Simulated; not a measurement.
# AgPdO2: single points about a listed cell

Aim: see how energy, forces, stress and gap of AgPdO2 answer to moves of single atoms, further strains and shifts, distortions that keep the symmetry, other functionals. Nothing is relaxed unless a step says so.

Computed with an electronic-structure code (DFT PBEsol, scalar-relativistic, plane waves, PAW, unless a step's input says otherwise).

**1. The system as given**

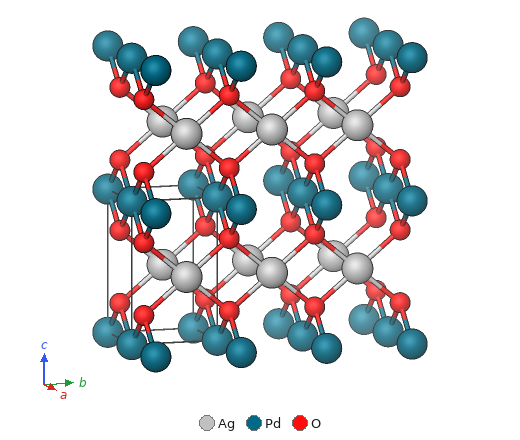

Start, viewed slightly off an axis; silver light grey, palladium blue, oxygen red. 2×3×2 cells are drawn. Atoms on the faces are drawn again on the opposite ones.

As a file:

```cif
data_structure
_symmetry_space_group_name_H-M 'P 1'
_symmetry_Int_Tables_number 1
_cell_length_a 3.0045
_cell_length_b 3.3472
_cell_length_c 5.4231
_cell_angle_alpha 90.000
_cell_angle_beta 90.000
_cell_angle_gamma 90.000
_cell_volume 54.54
loop_
_atom_site_label
_atom_site_type_symbol
_atom_site_fract_x
_atom_site_fract_y
_atom_site_fract_z
_atom_site_occupancy
Ag1 Ag 0.50000 0.50000 0.50000 1
Pd1 Pd 0.00000 0.00000 0.00000 1
O1 O 0.50000 0.00000 0.24604 1
O2 O 0.50000 0.00000 0.75396 1
```

The structure comes from the Materials Project (structure only).

**2. Functional and cell changed: r2SCAN**

Against the listed cell: strain xx, yy, zz, yz, xz, xy = +3.7, +2.9, -5.7, +0.0, +0.0, +0.0 %; atoms moved by 0.10 Å root mean square, at most 0.14 Å.

input.yaml

```yaml
crystal:
  lattice:
    - [3.1157066455, 0.0, 0.0]
    - [0.0, 3.4450756694, 0.0]
    - [0.0, 0.0, 5.1147264903]
  atoms:
    - { symbol: Ag, position: [0.5, 0.5, 0.5] }
    - { symbol: Pd, position: [0.0, 0.0, 0.0] }
    - { symbol: O, position: [0.5, 0.0, 0.2199651388] }
    - { symbol: O, position: [0.5, 0.0, 0.7800348612] }
basis:
  ecutwfc: 500
kpoints:
  mp_grid: { grid: [14, 12, 8] }
hamiltonian:
  xc: r2scan
scf:
  occupations: { method: gaussian, width: 0.1 }
output:
  forces: true
  stress: true
  eigenvalues: true
  write_density: true
  write_potential: true
  elf: true
  volumetric_format: npy
```

On the command line:

```console
> dft run input.yaml --threads 1 --pin off --max-ram 1331MiB --backend cpu --events-out ev --progress --plain --runs-dir out
```

Log:

```text
Warning: RAYON_NUM_THREADS=1 ignored (pool sized by the plan → 1); use --threads N
Engine: dft, x86_64-unknown-linux-gnu
Pseudopotentials: kind: paw
Pseudopotential: Ag, paw, valence charge 19, recommended cutoff 500 eV (meta_gga), Ag.paw
Pseudopotential: Pd, paw, valence charge 18, recommended cutoff 500 eV (meta_gga), Pd.paw
Pseudopotential: O, paw, valence charge 6, recommended cutoff 500 eV (meta_gga), O.paw
Functional definition: r2SCAN
  parameter k0 = 0.174
  parameter k1 = 0.065
  parameter a1 = 4.9479
  exchange = r2scan_x(k0 = k0, k1 = k1, a1 = a1)
  correlation = r2scan_c
Crystal: 4 atoms, lattice volume = 54.901 Å³
Basis set: ecut = 500 eV, 1405 PW (Γ), exchange–correlation on 96×108×160 points (64 copies of the dense FFT grid, shifted against one another)
Bands: 30, of which v1, the nominal top of the filled ones, is band 25 counted from 1 (24 counted from 0)
Symmetry: 8 space group operations
Space group: Pmmm (ITA 47), of the structure as read, at distance tolerance 3.8e-5 Å
k-points: 280 of 1344
Non-local potential: Ag, projectors of the file, l = 0: 3, l = 1: 2, l = 2: 2, l = 3: 1
Non-local potential: Pd, projectors of the file, l = 0: 2, l = 1: 2, l = 2: 2, l = 3: 1
Non-local potential: O, projectors of the file, l = 0: 2, l = 1: 2, l = 2: 1
PAW form: soft (Blöchl's): semilocal exchange-correlation on the pseudo side does not see the compensation charge
PAW frozen core: Ag, regenerated for the run's functional (the file was generated under x = pbe(κ = 0.804, μ = 0.2195149727645171), c = pbe(β = 0.06672455060314922))
PAW frozen core: Pd, regenerated for the run's functional (the file was generated under x = pbe(κ = 0.804, μ = 0.2195149727645171), c = pbe(β = 0.06672455060314922))
PAW frozen core: O, regenerated for the run's functional (the file was generated under x = pbe(κ = 0.804, μ = 0.2195149727645171), c = pbe(β = 0.06672455060314922))
PAW one-centre angular grid: Ag, 590 points (default); XC on 160 Gauss nodes
PAW one-centre angular grid: Pd, 590 points (default); XC on 160 Gauss nodes
PAW one-centre angular grid: O, 302 points (default); XC on 160 Gauss nodes
Initial density: superposition of atomic densities (neutral atoms: chi_scale 0, normalization atom), corrected by the library's trained network
Initial wavefunctions: pseudopotential atomic-orbital guess
Functional: x = r2scan, c = r2scan; τ floored in thin density (d = 2e-4 eV/Å³)
SCF iter   1: F=—  HF=-15722.694622 eV  |F-HF|=—  |Δ(HF+E_count)|=         —  Δρ=1.44e-2  dr2=8.31e-2  dr2_τ=1.72e-1  ethr=1.77e-3  ⟨swp⟩=5.2  Hψ=33883  notcnv=0
preconditioner: auto → LDOS  [metal: Δε(μ)=0.004 eV  Ē_g=11.726 eV  σ=0.100 eV  W_gap=0.02  n_scr=16 (ndim 8)  ℏωp=28.8 eV  f_vac=0.048  D(μ)=1.87/eV (n_scr^D=16)  β→1.0]
SCF iter   2: F=—  HF=-15722.731456 eV  |F-HF|=—  |Δ(HF+E_count)|=   3.68e-2  Δρ=5.23e-3  dr2=1.12e-2  dr2_τ=2.04e-3  ethr=1.70e-4  ⟨swp⟩=2.0  Hψ=16496  notcnv=0  defer=304
SCF iter   3: F=—  HF=-15722.729597 eV  |F-HF|=—  |Δ(HF+E_count)|=   1.86e-3  Δρ=3.19e-3  dr2=4.59e-3  dr2_τ=2.49e-4  ethr=2.28e-5  ⟨swp⟩=2.0  Hψ=14964  notcnv=0  defer=304
SCF iter   4: F=—  HF=-15722.728430 eV  |F-HF|=—  |Δ(HF+E_count)|=   1.17e-3  Δρ=1.23e-3  dr2=7.54e-4  dr2_τ=3.36e-5  ethr=9.37e-6  ⟨swp⟩=2.6  Hψ=13845  notcnv=0  defer=304
SCF iter   5: F=—  HF=-15722.728305 eV  |F-HF|=—  |Δ(HF+E_count)|=   1.25e-4  Δρ=4.75e-4  dr2=9.47e-5  dr2_τ=8.04e-6  ethr=1.54e-6  ⟨swp⟩=2.3  Hψ=12573  notcnv=0  defer=304
SCF iter   6: F=—  HF=-15722.728270 eV  |F-HF|=—  |Δ(HF+E_count)|=   3.44e-5  Δρ=1.35e-4  dr2=9.67e-6  dr2_τ=5.26e-7  ethr=1.93e-7  ⟨swp⟩=2.0  Hψ=11985  notcnv=0  defer=304
SCF iter   7: F=—  HF=-15722.728269 eV  |F-HF|=—  |Δ(HF+E_count)|=   1.62e-6  Δρ=3.69e-5  dr2=6.94e-7  dr2_τ=2.87e-8  ethr=1.97e-8  ⟨swp⟩=2.2  Hψ=11084  notcnv=0  defer=304
SCF iter   8: F=-15722.728268 eV  HF=-15722.728268 eV  |F-HF|=1.25e-8  |Δ(HF+E_count)|=   1.30e-7  Δρ=6.66e-6  dr2=1.85e-8  dr2_τ=1.46e-9  ethr=2.04e-10  ⟨swp⟩=12.1  Hψ=54541  notcnv=0
SCF 1 converged in 8 iterations: F = -15722.728268 eV  dr2 = 1.85e-8
SCF converged after 8 iterations
Free energy (F): -15722.728268 eV
Harris-Foulkes:  -15722.728268 eV  (|F-HF|=1.25e-8)
Internal energy: -15722.719181 eV  (E = F + TS)
E sigma→0 (E₀):  -15722.723725 eV
Entropy (-TS):   -0.009087 eV (-2.272 meV/atom)
Fermi energy:    11.648302 eV
--- Per-component energies (eV) ---
  E_band       = -633.731555
  E_kinetic    = 1390.774009
  E_local      = -5704.150448  (includes V_loc(G=0)·N_el)
  E_nonlocal   = 396.472306
  E_hartree    = 2391.240042
  E_xc         = -482.410280
  E_vxc        = -701.878371  (∫ρ·V_xc dr)
  E_paw        = -8013.244828  (= ΣΔE_a)
  E_vpaw       = -846.419354  (= ΣTr[D̂ρ^β])
  E_aug_tail   = 0.002267  (compensation charges beyond the density's cutoff)
  E_vtau       = 48.981072  (kinetic-family band-sum trace: ∫τ·v_τ [+ j·A + Jᵃ·Aᵃ] dr)
  E_ewald      = -5700.376972
  E_core_change = -1.025279  (= ΣΔE_core)
  E_smearing   = -0.009087  (= −TS)
  E_closure    = 0.000000  (closes the sum)
  Σ components = -15722.728268   (vs F -15722.728268, Δ=0.00e0)
--- Forces (eV/Å), atoms counted from 1 ---
  atom   1  Ag     0.00000000    -0.00000000     0.00000000
  atom   2  Pd    -0.00000000     0.00000000     0.00000000
  atom   3  O     -0.00000000    -0.00000000     3.15801188
  atom   4  O      0.00000000     0.00000000    -3.15801188
  max |Σ_I F_I| component: 4.44e-16 eV/Å
--- Stress (GPa, compression-positive) ---
        9.838040      -0.000000      -0.000000
       -0.000000      -3.567387      -0.000000
       -0.000000      -0.000000      18.078742
  P = ⅓ Tr σ = 8.1165 GPa (81.165 kbar)
--- Band table (eV; the first three rows and the last of 280) ---
  k-point 0: bands = ["-82.0882", "-75.7370", "-44.7212", "-44.7118", "-44.7092", "-40.9711", "-40.7387", "-40.1065", "-9.2567", "-7.4674", "3.1514", "3.9481", "5.5043", "6.9980", "7.5339", "7.5583", "7.8543", "8.3657", "8.3762", "8.5906", "9.2210", "9.3295", "9.6665", "11.0825", "12.4555", "13.3641", "15.5428", "17.5669", "20.6591", "24.0827"]
  k-point 1: bands = ["-82.0882", "-75.7370", "-44.7212", "-44.7118", "-44.7092", "-40.9711", "-40.7387", "-40.1065", "-9.2291", "-7.5120", "3.2839", "3.9509", "5.5236", "7.0013", "7.4331", "7.5015", "7.7088", "8.3682", "8.4708", "8.5451", "9.3264", "9.4146", "9.5365", "11.0317", "12.3479", "13.5901", "15.4959", "17.4162", "21.0441", "24.1418"]
  k-point 2: bands = ["-82.0882", "-75.7370", "-44.7212", "-44.7118", "-44.7092", "-40.9711", "-40.7387", "-40.1065", "-9.1566", "-7.6249", "3.6512", "3.9579", "5.5753", "6.9659", "7.1835", "7.3003", "7.4934", "8.2949", "8.3744", "8.8184", "9.3013", "9.3189", "9.8703", "10.9004", "12.0431", "14.0916", "15.3818", "17.1008", "22.0327", "24.2906"]
  k-point 279: bands = ["-82.0859", "-75.7318", "-44.7550", "-44.7199", "-44.7051", "-41.0620", "-40.7237", "-40.1148", "-8.1714", "-8.1171", "4.9519", "5.1459", "5.9250", "5.9562", "6.3784", "6.7017", "7.5756", "8.4444", "8.6611", "8.9080", "8.9526", "9.8233", "10.3046", "11.1481", "11.3251", "13.2658", "16.4421", "17.1214", "20.6641", "21.8880"]
```

Run time: 1.8 min. Hardware: 1 thread of an x86-64 CPU, shared host; peak memory 0.76 GiB.

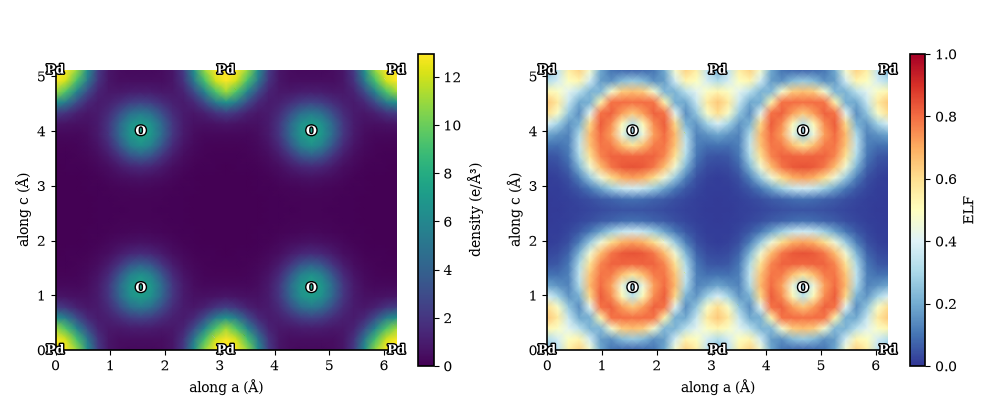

Density (left) and ELF (right) in a lattice plane of the grid's cell (edges 3.12 and 5.11 Å, at 0.000 of the third edge), which holds Pd and O. Only atoms in the plane are labelled. Both are smooth fields of the valence electrons: close to the nuclei they are not physical.

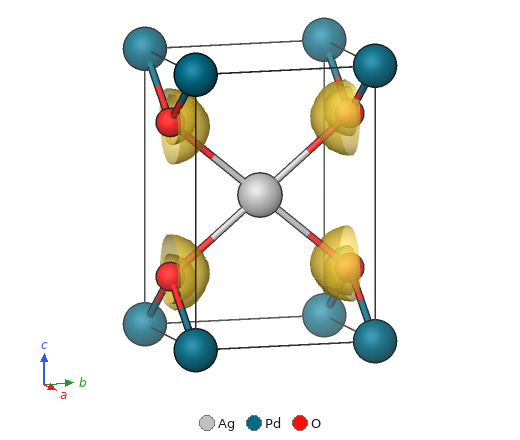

Surface of ELF = 0.78, drawn in one cell.

The highest ELF values outside the cores: 0.84 beside O, off the lines to its neighbours, 0.6 Å from O; 0.84 in the shell around O, 0.6 Å from O.

**3. A single atom displaced**

Against the listed cell: atom 4 (O) moved by 0.23 Å.

input.yaml

```yaml
crystal:
  lattice:
    - [3.00450974, 0.0, 0.0]
    - [0.0, 3.34717092, 0.0]
    - [0.0, 0.0, 5.42314049]
  atoms:
    - { symbol: Ag, position: [0.5, 0.5, 0.5] }
    - { symbol: Pd, position: [0.0, 0.0, 0.0] }
    - { symbol: O, position: [0.5, 0.0, 0.24604253] }
    - { symbol: O, position: [0.5, 0.0672209473, 0.75395747] }
basis:
  ecutwfc: 420
kpoints:
  mp_grid: { grid: [12, 12, 8] }
hamiltonian:
  xc: pbesol
scf:
  occupations: { method: gaussian, width: 0.1 }
output:
  forces: true
  stress: true
  eigenvalues: true
```

On the command line:

```console
> dft run input.yaml --threads 1 --pin off --max-ram 1331MiB --backend cpu --events-out ev --progress --plain --runs-dir out
```

Log:

```text
Warning: RAYON_NUM_THREADS=1 ignored (pool sized by the plan → 1); use --threads N
Engine: dft, x86_64-unknown-linux-gnu
Pseudopotentials: kind: paw
Pseudopotential: Ag, paw, valence charge 19, recommended cutoff 420 eV (normal), Ag.paw
Pseudopotential: Pd, paw, valence charge 18, recommended cutoff 420 eV (normal), Pd.paw
Pseudopotential: O, paw, valence charge 6, recommended cutoff 420 eV (normal), O.paw
Functional definition: PBEsol
  exchange = pbesol_x
  correlation = pbesol_c
Crystal: 4 atoms, lattice volume = 54.538 Å³
Basis set: ecut = 420 eV, 1079 PW (Γ), exchange–correlation on 48×48×80 points (8 copies of the dense FFT grid, shifted against one another)
Bands: 30, of which v1, the nominal top of the filled ones, is band 25 counted from 1 (24 counted from 0)
Symmetry: 2 space group operations
Space group: Pm (ITA 6), of the structure as read, at distance tolerance 3.8e-5 Å
k-points: 350 of 1152 (time reversal used)
Non-local potential: Ag, projectors of the file, l = 0: 3, l = 1: 2, l = 2: 2, l = 3: 1
Non-local potential: Pd, projectors of the file, l = 0: 2, l = 1: 2, l = 2: 2, l = 3: 1
Non-local potential: O, projectors of the file, l = 0: 2, l = 1: 2, l = 2: 1
PAW form: soft (Blöchl's): semilocal exchange-correlation on the pseudo side does not see the compensation charge
PAW frozen core: Ag, regenerated for the run's functional, and the local potential with it (the file was generated under x = pbe(κ = 0.804, μ = 0.2195149727645171), c = pbe(β = 0.06672455060314922))
PAW frozen core: Pd, regenerated for the run's functional, and the local potential with it (the file was generated under x = pbe(κ = 0.804, μ = 0.2195149727645171), c = pbe(β = 0.06672455060314922))
PAW frozen core: O, regenerated for the run's functional, and the local potential with it (the file was generated under x = pbe(κ = 0.804, μ = 0.2195149727645171), c = pbe(β = 0.06672455060314922))
PAW one-centre angular grid: Ag, 590 points (default); XC on 64 Gauss nodes
PAW one-centre angular grid: Pd, 590 points (default); XC on 64 Gauss nodes
PAW one-centre angular grid: O, 110 points (default); XC on 64 Gauss nodes
Initial density: superposition of atomic densities (neutral atoms: chi_scale 0, normalization atom), corrected by the library's trained network
Initial wavefunctions: pseudopotential atomic-orbital guess
Functional: x = pbesol(κ = 0.804, μ = 0.12345679012345678), c = pbesol(β = 0.046)
SCF iter   1: F=—  HF=-15546.597290 eV  |F-HF|=—  |Δ(HF+E_count)|=         —  Δρ=1.57e-2  dr2=1.07e-1  ethr=1.77e-3  ⟨swp⟩=5.5  Hψ=40956  notcnv=0
preconditioner: auto → LDOS  [metal: Δε(μ)=0.008 eV  Ē_g=10.877 eV  σ=0.100 eV  W_gap=0.04  n_scr=16 (ndim 8)  ℏωp=28.9 eV  f_vac=0.042  D(μ)=1.98/eV (n_scr^D=16)  β→1.0]
SCF iter   2: F=—  HF=-15546.596500 eV  |F-HF|=—  |Δ(HF+E_count)|=   7.91e-4  Δρ=1.47e-2  dr2=8.57e-2  ethr=2.19e-4  ⟨swp⟩=2.0  Hψ=22730  notcnv=0  defer=370
SCF iter   3: F=—  HF=-15546.568072 eV  |F-HF|=—  |Δ(HF+E_count)|=   2.84e-2  Δρ=1.89e-3  dr2=1.53e-3  ethr=1.75e-4  ⟨swp⟩=2.1  Hψ=18267  notcnv=0  defer=370
SCF iter   4: F=—  HF=-15546.567762 eV  |F-HF|=—  |Δ(HF+E_count)|=   3.10e-4  Δρ=7.70e-4  dr2=3.05e-4  ethr=3.11e-6  ⟨swp⟩=2.8  Hψ=18470  notcnv=0  defer=370
SCF iter   5: F=—  HF=-15546.567703 eV  |F-HF|=—  |Δ(HF+E_count)|=   5.91e-5  Δρ=2.06e-4  dr2=2.20e-5  ethr=6.22e-7  ⟨swp⟩=2.5  Hψ=14928  notcnv=0  defer=370
SCF iter   6: F=—  HF=-15546.567714 eV  |F-HF|=—  |Δ(HF+E_count)|=   1.07e-5  Δρ=7.71e-5  dr2=3.28e-6  ethr=4.49e-8  ⟨swp⟩=2.3  Hψ=14844  notcnv=0  defer=367
SCF iter   7: F=—  HF=-15546.567713 eV  |F-HF|=—  |Δ(HF+E_count)|=   5.64e-7  Δρ=1.98e-5  dr2=2.39e-7  ethr=6.70e-9  ⟨swp⟩=2.7  Hψ=16695  notcnv=0  defer=367
SCF iter   8: F=-15546.567713 eV  HF=-15546.567713 eV  |F-HF|=7.60e-9  |Δ(HF+E_count)|=   2.65e-8  Δρ=4.07e-6  dr2=1.02e-8  ethr=2.04e-10  ⟨swp⟩=8.1  Hψ=38544  notcnv=0
SCF 1 converged in 8 iterations: F = -15546.567713 eV  dr2 = 1.02e-8
SCF converged after 8 iterations
Free energy (F): -15546.567713 eV
Harris-Foulkes:  -15546.567713 eV  (|F-HF|=7.60e-9)
Internal energy: -15546.557550 eV  (E = F + TS)
E sigma→0 (E₀):  -15546.562631 eV
Entropy (-TS):   -0.010163 eV (-2.541 meV/atom)
Fermi energy:    11.804083 eV
--- Per-component energies (eV) ---
  E_band       = -584.502414
  E_kinetic    = 1381.382796
  E_local      = -5590.906791  (includes V_loc(G=0)·N_el)
  E_nonlocal   = 400.873561
  E_hartree    = 2330.032457
  E_xc         = -492.726519
  E_vxc        = -626.783840  (∫ρ·V_xc dr)
  E_paw        = -7822.317763  (= ΣΔE_a)
  E_vpaw       = -809.140580  (= ΣTr[D̂ρ^β])
  E_aug_tail   = 0.005261  (compensation charges beyond the density's cutoff)
  E_ewald      = -5753.596392
  E_core_change = 0.695839  (= ΣΔE_core)
  E_smearing   = -0.010163  (= −TS)
  E_closure    = -0.000000  (closes the sum)
  Σ components = -15546.567713   (vs F -15546.567713, Δ=0.00e0)
--- Forces (eV/Å), atoms counted from 1 ---
  atom   1  Ag     0.00000000     1.79880754    -0.51771368
  atom   2  Pd     0.00000000     1.06597385    -0.11251443
  atom   3  O      0.00000000    -0.89190569    -0.14780660
  atom   4  O      0.00000000    -1.97295276     0.77804014
  max |Σ_I F_I| component: 7.71e-5 eV/Å
--- Stress (GPa, compression-positive) ---
       -3.064165       0.000000       0.000000
        0.000000      -0.046115      -2.573319
        0.000000      -2.573318      -1.663424
  P = ⅓ Tr σ = -1.5912 GPa (-15.912 kbar)
--- Band table (eV; the first three rows and the last of 350) ---
  k-point 0: bands = ["-79.5988", "-72.7345", "-43.1933", "-43.0745", "-43.0350", "-38.7383", "-38.6867", "-37.9486", "-7.4683", "-6.3361", "3.7892", "5.4568", "5.4765", "7.0105", "7.3910", "8.3431", "8.4006", "8.6619", "8.8224", "8.8240", "9.0337", "9.8723", "10.2183", "10.6418", "12.6017", "13.3383", "14.1176", "17.0556", "19.5193", "24.2617"]
  k-point 1: bands = ["-79.5988", "-72.7345", "-43.1933", "-43.0745", "-43.0350", "-38.7383", "-38.6867", "-37.9486", "-7.4335", "-6.3840", "3.9077", "5.4684", "5.4963", "7.0090", "7.3073", "8.1579", "8.2311", "8.6228", "8.6274", "9.0679", "9.1969", "9.9982", "10.2248", "10.5939", "12.5470", "13.5150", "14.0650", "16.8868", "19.8502", "24.2493"]
  k-point 2: bands = ["-79.5988", "-72.7345", "-43.1933", "-43.0745", "-43.0350", "-38.7383", "-38.6868", "-37.9486", "-7.3341", "-6.5147", "4.2437", "5.4974", "5.5482", "6.9017", "7.1002", "7.8531", "7.8835", "8.5473", "8.6149", "9.2445", "9.3943", "10.2476", "10.2601", "10.5706", "12.3457", "13.9330", "13.9747", "16.5146", "20.6859", "24.2125"]
  k-point 349: bands = ["-79.5951", "-72.7274", "-43.1989", "-43.0867", "-43.0748", "-38.8390", "-38.6700", "-37.9607", "-6.6993", "-6.4835", "5.6251", "5.7483", "5.8388", "6.1561", "6.2106", "6.6536", "7.6852", "8.6002", "8.9628", "9.6451", "10.2374", "10.2633", "10.8886", "11.0324", "11.6878", "13.1739", "16.1195", "17.1080", "21.2202", "22.6515"]
```

It took 87 s on 1 thread of an x86-64 CPU, shared host; peak memory 0.67 GiB.

(Continued in part 2 of 2.)
